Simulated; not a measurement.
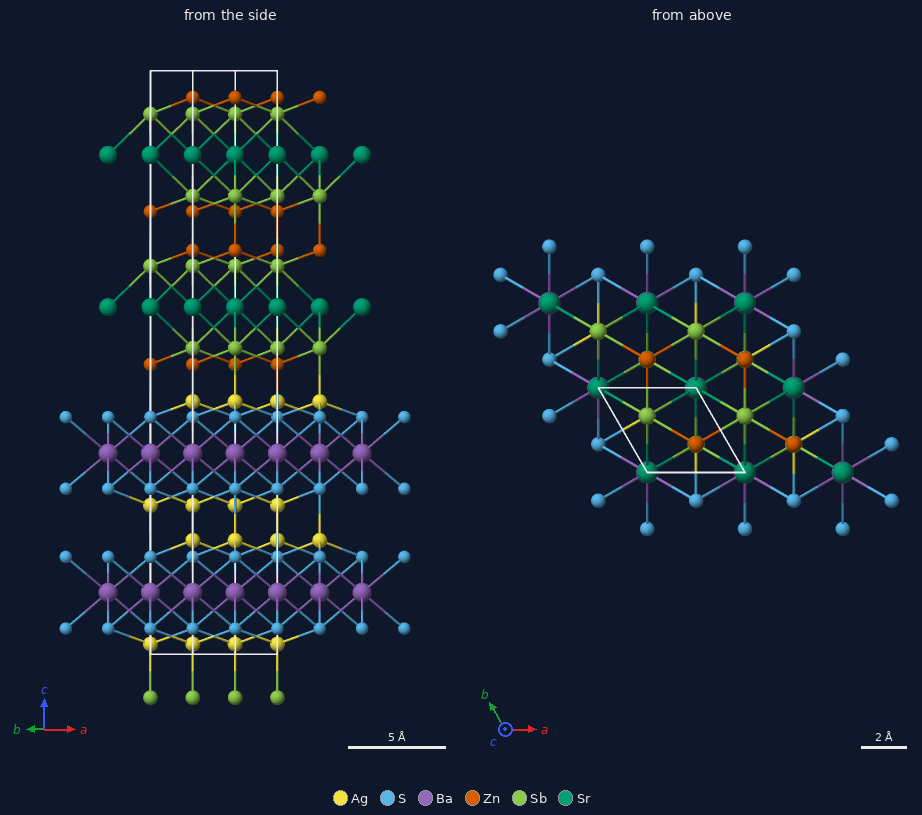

A ball-and-stick picture of a periodic stack of two materials, seen from the side and from above; the box is the simulation cell in a reduced setting, and 2×2 cells are drawn in the plane (a layer on the cell's face shows at both ends).

> Give the two components and their Miller indices.

BaAg2S2 (0 0 1) (P-3m1, 10 atoms) and SrZn2Sb2 (0 0 1) (P-3m1, 10 atoms).

> Give the in-plane cell and the period of the stack.

The in-plane vectors are 4.41 and 4.41 Å long, those of BaAg2S2, to which SrZn2Sb2 is strained; the stack repeats after 30.4 Å.

The atoms and the stacking vector were relaxed with DFT PBE, scalar-relativistic, plane waves, PAW, the in-plane cell held. The two parents, named as they started, are listed structures, not always the stable forms, and thin layers can change their stacking on relaxation.

Cost: the PBE cell relaxation behind this (20 atoms in its input) took 3.3 min of wall time on 2 threads (processor not recorded). Command: `dft run input.yaml --threads 2 --pin off --max-ram 6144MiB --backend cpu --events-out ev --progress --plain --runs-dir out`. The program was a development build.
